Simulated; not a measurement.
# Run report: BiTe (charge −1), field-gradient calculation (part 1 of 2)

- system: BiTe (P-3m1, 12 atoms in the cell, total charge −1)
- method: DFT, PBE, plane waves, PAW, no spin polarisation

The structure derives from an entry of the Crystallography Open Database. Figures and captions count atoms from 1; the log counts them from 0 in places.

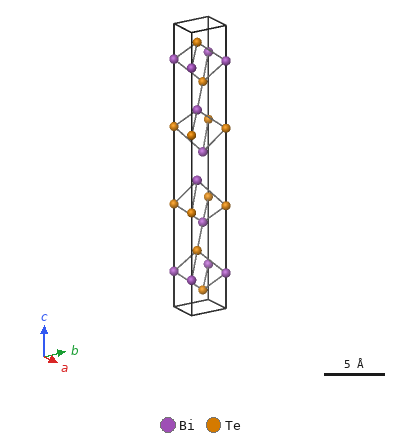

Fig. 1: The structure (ball-and-stick view of the cell of the calculation, seen slightly off an axis).

### Input
```yaml
crystal:
  lattice:
    - [4.4219981227, 0.0, 0.0]
    - [-2.2109990613, 3.8295627097, 0.0]
    - [0.0, 0.0, 24.05]
  atoms:
    - { symbol: Bi, position: [0.0, 0.0, 0.1252] }
    - { symbol: Bi, position: [0.0, 0.0, 0.8748] }
    - { symbol: Bi, position: [0.3333333333, 0.6666666667, 0.2922] }
    - { symbol: Bi, position: [0.6666666667, 0.3333333333, 0.7078] }
    - { symbol: Bi, position: [0.6666666667, 0.3333333333, 0.4593] }
    - { symbol: Bi, position: [0.3333333333, 0.6666666667, 0.5407] }
    - { symbol: Te, position: [0.3333333333, 0.6666666667, 0.053] }
    - { symbol: Te, position: [0.6666666667, 0.3333333333, 0.947] }
    - { symbol: Te, position: [0.6666666667, 0.3333333333, 0.2111] }
    - { symbol: Te, position: [0.3333333333, 0.6666666667, 0.7889] }
    - { symbol: Te, position: [0.0, 0.0, 0.3631] }
    - { symbol: Te, position: [0.0, 0.0, 0.6369] }
kpoints:
  mp_grid: { grid: [11, 11, 2] }
scf:
  occupations: { method: fermi_dirac, width: 0.05 }
hamiltonian:
  xc: pbe
  pseudopotentials: { kind: paw }
output:
  forces: true
  stress: true
  populations: true
  efg: { quadrupole_moments_barn: { Bi: -0.516 }, contact_densities: true }
  write_density: true
  write_potential: true
  elf: true
  volumetric_format: npy
basis:
  ecutwfc: "29.4 Ry"
total_charge: -1
```

Command:
```bash
dft run input.yaml --threads 4 --pin off --max-ram 8192MiB --backend cpu --events-out ev --progress --plain --runs-dir out
```

### Log
```
Warning: basis.ecutwfc = 400.00737781602356 eV is below the records' recommended 420 eV, and the density's cutoff is lower with it unless basis.ecutrho_ratio is high enough to keep the records' density cutoff: compare with a run at a higher cutoff
Te, Bi: output.efg is read without spin–orbit coupling, which moves field gradients at and beside such atoms by some per cent and up to a factor of two; PAW files take it under magnetization.noncollinear and magnetization.spin_orbit
Engine: dft, x86_64-unknown-linux-gnu
Pseudopotentials: kind: paw
Pseudopotential: Bi, paw, valence charge 15, recommended cutoff 420 eV (normal), Bi.paw
Pseudopotential: Te, paw, valence charge 16, recommended cutoff 420 eV (normal), Te.paw
Functional definition: PBE
  parameter kappa = 0.804
  parameter beta = 0.06672455060314922
  exchange = pbe_x(kappa = kappa, mu = beta*pi^2/3)
  correlation = pbe_c(beta = beta)
Crystal: 12 atoms, lattice volume = 407.270 Å³
Basis set: ecut = 400.00737781602356 eV, 7357 PW (Γ), exchange–correlation on 60×60×320 points (8 copies of the dense FFT grid, shifted against one another)
Bands: 113, of which v1, the nominal top of the filled ones, is band 94 counted from 1 (93 counted from 0)
Symmetry: 12 space group operations
Space group: P-3m1 (ITA 164), of the structure as read, at distance tolerance 7.4e-5 Å
k-points: 32 of 242
Non-local potential: Bi, projectors of the file, l = 0: 2, l = 1: 2, l = 2: 2, l = 3: 2
Non-local potential: Te, projectors of the file, l = 0: 2, l = 1: 2, l = 2: 2, l = 3: 2
PAW form: soft (Blöchl's): semilocal exchange-correlation on the pseudo side does not see the compensation charge
PAW one-centre angular grid: Bi, 590 points (default); XC on 64 Gauss nodes
PAW one-centre angular grid: Te, 590 points (default); XC on 64 Gauss nodes
Initial density: superposition of atomic densities (neutral atoms scaled as one to the charged cell's electrons: chi_scale 0, normalization atom), corrected by the library's trained network
Initial wavefunctions: pseudopotential atomic-orbital guess
Functional: x = pbe(κ = 0.804, μ = 0.2195149727645171), c = pbe(β = 0.06672455060314922)
SCF iter   1: F=—  HF=-116251.454526 eV  |F-HF|=—  |Δ(HF+E_count)|=         —  Δρ=1.10e-2  dr2=2.76e0  ethr=1.77e-3  ⟨swp⟩=6.4  Hψ=14757  notcnv=0  defer=73
preconditioner: auto → LDOS  [metal: Δε(μ)=0.014 eV  Ē_g=8.430 eV  σ=0.050 eV  W_gap=0.07  n_scr=96 (ndim 8)  ℏωp=15.1 eV  f_vac=0.011  D(μ)=6.86/eV (n_scr^D=42)  β→1.0]
SCF iter   2: F=—  HF=-116251.127859 eV  |F-HF|=—  |Δ(HF+E_count)|=   3.27e-1  Δρ=6.09e-3  dr2=2.02e-1  ethr=1.48e-3  ⟨swp⟩=4.0  Hψ=7818  notcnv=0  defer=203
preconditioner: auto → Kerker (q_TF=auto, 2.396 Å⁻¹)  [metal: Δε(μ)=0.008 eV  Ē_g=8.459 eV  σ=0.050 eV  W_gap=0.04  n_scr=96 (ndim 8)  ℏωp=15.1 eV  f_vac=0.008  D(μ)=6.63/eV (n_scr^D=30)  β→0.5]
SCF iter   3: F=—  HF=-116251.065380 eV  |F-HF|=—  |Δ(HF+E_count)|=   6.25e-2  Δρ=1.52e-3  dr2=9.46e-2  ethr=1.08e-4  ⟨swp⟩=2.0  Hψ=6186  notcnv=0  defer=203
SCF iter   4: F=—  HF=-116251.062645 eV  |F-HF|=—  |Δ(HF+E_count)|=   2.74e-3  Δρ=7.38e-4  dr2=3.18e-2  ethr=5.06e-5  ⟨swp⟩=1.0  Hψ=3413  notcnv=0  defer=203
SCF iter   5: F=—  HF=-116251.061156 eV  |F-HF|=—  |Δ(HF+E_count)|=   1.49e-3  Δρ=1.96e-4  dr2=3.97e-3  ethr=1.70e-5  ⟨swp⟩=1.0  Hψ=3413  notcnv=0  defer=203
SCF iter   6: F=—  HF=-116251.061006 eV  |F-HF|=—  |Δ(HF+E_count)|=   1.50e-4  Δρ=7.62e-5  dr2=5.18e-4  ethr=2.13e-6  ⟨swp⟩=1.0  Hψ=3413  notcnv=0  defer=203
SCF iter   7: F=—  HF=-116251.060989 eV  |F-HF|=—  |Δ(HF+E_count)|=   1.64e-5  Δρ=3.95e-5  dr2=5.97e-5  ethr=2.77e-7  ⟨swp⟩=1.1  Hψ=3416  notcnv=0  defer=203
SCF iter   8: F=—  HF=-116251.060658 eV  |F-HF|=—  |Δ(HF+E_count)|=   3.32e-4  Δρ=1.43e-5  dr2=5.41e-6  ethr=3.19e-8  ⟨swp⟩=2.0  Hψ=4037  notcnv=0  defer=203
SCF iter   9: F=—  HF=-116251.060659 eV  |F-HF|=—  |Δ(HF+E_count)|=   7.15e-7  Δρ=5.98e-6  dr2=5.05e-7  ethr=2.89e-9  ⟨swp⟩=2.0  Hψ=4359  notcnv=0  defer=203
SCF iter  10: F=—  HF=-116251.060659 eV  |F-HF|=—  |Δ(HF+E_count)|=   1.42e-7  Δρ=2.42e-6  dr2=1.22e-7  ethr=5.35e-11  ⟨swp⟩=18.8  Hψ=32885  notcnv=0
SCF iter  11: F=-116251.060659 eV  HF=-116251.060659 eV  |F-HF|=1.08e-8  |Δ(HF+E_count)|=   7.51e-9  Δρ=9.59e-7  dr2=2.11e-8  ethr=5.35e-11  ⟨swp⟩=9.1  Hψ=22410  notcnv=0
SCF 1 converged in 11 iterations: F = -116251.060659 eV  dr2 = 2.11e-8
  greatest PAW one-centre occupation: 0.998 electrons in one spin orbital (limit 2), on the Te atom at site 11 (counted from 0), in its partial waves of l = 2
```

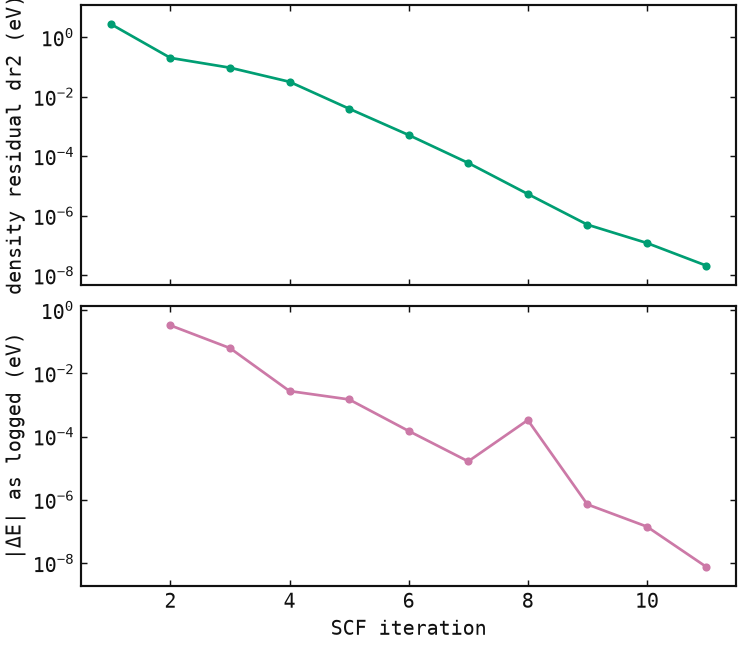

Fig. 2: Convergence of the self-consistent field: density residual dr2 and size of the energy change against the SCF iteration. The residual falls at every step.

```
SCF converged after 11 iterations
Free energy (F): -116251.060659 eV
Harris-Foulkes:  -116251.060659 eV  (|F-HF|=1.08e-8)
Internal energy: -116251.006764 eV  (E = F + TS)
E sigma→0 (E₀):  -116251.033711 eV
Entropy (-TS):   -0.053895 eV (-4.491 meV/atom)
Fermi energy:    10.155027 eV
--- Per-component energies (eV) ---
  E_band       = -2175.884556
  E_kinetic    = 2906.353188
  E_local      = -16851.316891  (includes V_loc(G=0)·N_el)
  E_nonlocal   = 1503.029707
  E_hartree    = 7881.787387
  E_xc         = -1665.131485
  E_vxc        = -1504.873740  (∫ρ·V_xc dr)
  E_paw        = -91950.546121  (= ΣΔE_a)
  E_vpaw       = -3992.645957  (= ΣTr[D̂ρ^β])
  E_aug_tail   = -0.005407  (compensation charges beyond the density's cutoff)
  E_ewald      = -18075.177142
  E_smearing   = -0.053895  (= −TS)
  E_closure    = -0.000000  (closes the sum)
  E_deformation_potential = -14.306263  (in the stress; not in F)
  Σ components = -116251.060659   (vs F -116251.060659, Δ=0.00e0)
--- Forces (eV/Å), atoms counted from 1 ---
  atom   1  Bi     0.00000000     0.00000000     0.04441015
  atom   2  Bi    -0.00000000    -0.00000000    -0.04441015
  atom   3  Bi    -0.00000000    -0.00000000    -0.18700677
  atom   4  Bi     0.00000000     0.00000000     0.18700677
  atom   5  Bi     0.00000000    -0.00000000     1.13581933
  atom   6  Bi     0.00000000     0.00000000    -1.13581933
  atom   7  Te    -0.00000000     0.00000000     0.07306723
  atom   8  Te     0.00000000     0.00000000    -0.07306723
  atom   9  Te    -0.00000000    -0.00000000    -0.23985184
  atom  10  Te     0.00000000     0.00000000     0.23985184
  atom  11  Te     0.00000000     0.00000000     0.27672616
  atom  12  Te    -0.00000000    -0.00000000    -0.27672616
  max |Σ_I F_I| component: 7.52e-18 eV/Å
--- Stress (GPa, compression-positive) ---
        2.628761       0.000000       0.000000
        0.000000       2.628761       0.000000
        0.000000       0.000000       1.192433
  P = ⅓ Tr σ = 2.1500 GPa (21.500 kbar)
--- PAW observables at the nuclei: V_zz in 10²¹ V/m², potentials from the cell's mean, atoms counted from 1 ---
  atom   1  Bi V_zz =    +0.304745   η = 0.0000   by run symmetry: allowed   C_q = -3.8022 MHz
            electrostatic potential = -17829.338485 V   contact ρ = 17906579.701766 e/Å³
  atom   2  Bi V_zz =    +0.304745   η = 0.0000   by run symmetry: allowed   C_q = -3.8022 MHz
            electrostatic potential = -17829.338485 V   contact ρ = 17906579.701766 e/Å³
  atom   3  Bi V_zz =    +1.243894   η = 0.0000   by run symmetry: allowed   C_q = -15.5198 MHz
            electrostatic potential = -17829.421137 V   contact ρ = 17906577.569980 e/Å³
  atom   4  Bi V_zz =    +1.243894   η = 0.0000   by run symmetry: allowed   C_q = -15.5198 MHz
            electrostatic potential = -17829.421137 V   contact ρ = 17906577.569980 e/Å³
  atom   5  Bi V_zz =   +12.390658   η = 0.0000   by run symmetry: allowed   C_q = -154.5961 MHz
            electrostatic potential = -17830.190245 V   contact ρ = 17906390.185117 e/Å³
  atom   6  Bi V_zz =   +12.390658   η = 0.0000   by run symmetry: allowed   C_q = -154.5961 MHz
            electrostatic potential = -17830.190245 V   contact ρ = 17906390.185117 e/Å³
  atom   7  Te V_zz =    -1.089278   η = 0.0000   by run symmetry: allowed
            electrostatic potential = -8649.225604 V   contact ρ = 1468763.259379 e/Å³
  atom   8  Te V_zz =    -1.089278   η = 0.0000   by run symmetry: allowed
            electrostatic potential = -8649.225604 V   contact ρ = 1468763.259379 e/Å³
  atom   9  Te V_zz =    +7.954000   η = 0.0000   by run symmetry: allowed
            electrostatic potential = -8649.365691 V   contact ρ = 1468751.737208 e/Å³
  atom  10  Te V_zz =    +7.954000   η = 0.0000   by run symmetry: allowed
            electrostatic potential = -8649.365691 V   contact ρ = 1468751.737208 e/Å³
  atom  11  Te V_zz =    -0.239664   η = 0.0000   by run symmetry: allowed
            electrostatic potential = -8649.192167 V   contact ρ = 1468763.342953 e/Å³
  atom  12  Te V_zz =    -0.239664   η = 0.0000   by run symmetry: allowed
            electrostatic potential = -8649.192167 V   contact ρ = 1468763.342953 e/Å³
--- Band table (eV; the first three rows and the last of 32) ---
  k-point 0: bands = ["-27.3996", "-27.3996", "-27.3996", "-27.3996", "-27.3958", "-27.3958", "-27.3958", "-27.3958", "-27.3955", "-27.3955", "-27.3465", "-27.3465", "-27.3425", "-27.3425", "-27.3385", "-27.3385", "-27.3378", "-27.3353", "-27.3353", "-27.3353", "-27.2359", "-27.2359", "-27.2308", "-27.2308", "-27.2308", "-27.2308", "-27.2067", "-27.2067", "-27.2067", "-27.2067", "-13.7361", "-13.7361", "-13.7361", "-13.7361", "-13.7236", "-13.7235", "-13.7218", "-13.7218", "-13.7218", "-13.7218", "-13.6911", "-13.6911", "-13.6911", "-13.6911", "-13.6776", "-13.6776", "-13.6752", "-13.6752", "-13.6752", "-13.6752", "-12.9469", "-12.9469", "-12.8797", "-12.8594", "-12.8594", "-12.7769", "-12.7646", "-12.7646", "-12.7016", "-12.7016", "-3.9469", "-3.8825", "-3.5213", "-3.2713", "-2.4838", "-1.8197", "-1.7185", "-0.1902", "-0.1686", "0.9418", "1.1336", "1.7098", "6.6893", "7.1509", "7.2271", "7.4100", "7.4100", "7.4318", "7.4318", "7.5716", "7.5716", "7.7125", "7.7671", "7.7671", "7.9646", "8.0858", "8.0858", "8.2713", "8.2713", "9.0440", "9.3424", "9.5103", "9.5103", "9.8226", "10.1341", "10.1341", "10.1373", "10.1458", "10.1458", "10.9875", "11.1363", "11.1363", "11.1406", "11.1406", "11.1609", "11.9712", "12.0253", "12.0253", "14.0438", "14.1377", "14.4782", "14.8140", "14.8140"]
  k-point 1: bands = ["-27.3996", "-27.3996", "-27.3996", "-27.3996", "-27.3958", "-27.3958", "-27.3958", "-27.3958", "-27.3955", "-27.3955", "-27.3465", "-27.3465", "-27.3425", "-27.3425", "-27.3385", "-27.3385", "-27.3378", "-27.3353", "-27.3353", "-27.3353", "-27.2359", "-27.2359", "-27.2308", "-27.2308", "-27.2308", "-27.2308", "-27.2067", "-27.2067", "-27.2067", "-27.2067", "-13.7361", "-13.7361", "-13.7361", "-13.7361", "-13.7236", "-13.7235", "-13.7218", "-13.7218", "-13.7218", "-13.7218", "-13.6911", "-13.6911", "-13.6911", "-13.6911", "-13.6776", "-13.6776", "-13.6752", "-13.6752", "-13.6752", "-13.6752", "-12.9469", "-12.9469", "-12.8797", "-12.8594", "-12.8594", "-12.7769", "-12.7646", "-12.7646", "-12.7016", "-12.7016", "-3.9314", "-3.9047", "-3.4879", "-3.3110", "-2.4093", "-2.0419", "-1.5086", "-0.5085", "0.3191", "0.5343", "1.4148", "1.6172", "6.7326", "6.9767", "7.4121", "7.4121", "7.4287", "7.4287", "7.5001", "7.5324", "7.5745", "7.5745", "7.7626", "7.7626", "8.0076", "8.0955", "8.0955", "8.2625", "8.2625", "9.0023", "9.5085", "9.5420", "9.5420", "9.6000", "9.9274", "9.9274", "10.3001", "10.4137", "10.4137", "10.8127", "10.8467", "10.8467", "11.2791", "11.3646", "11.3646", "11.9599", "11.9985", "11.9985", "14.0640", "14.1251", "14.5160", "14.6513", "14.8548"]
```

Cost: the run behind this (12 atoms in its input) needed 38 s of wall time on 4 threads of Intel Xeon Platinum 8259CL (Skylake/Cascade Lake), with a peak memory of 1.8 GiB. The host was shared, so the time is rough. The program was a development build.
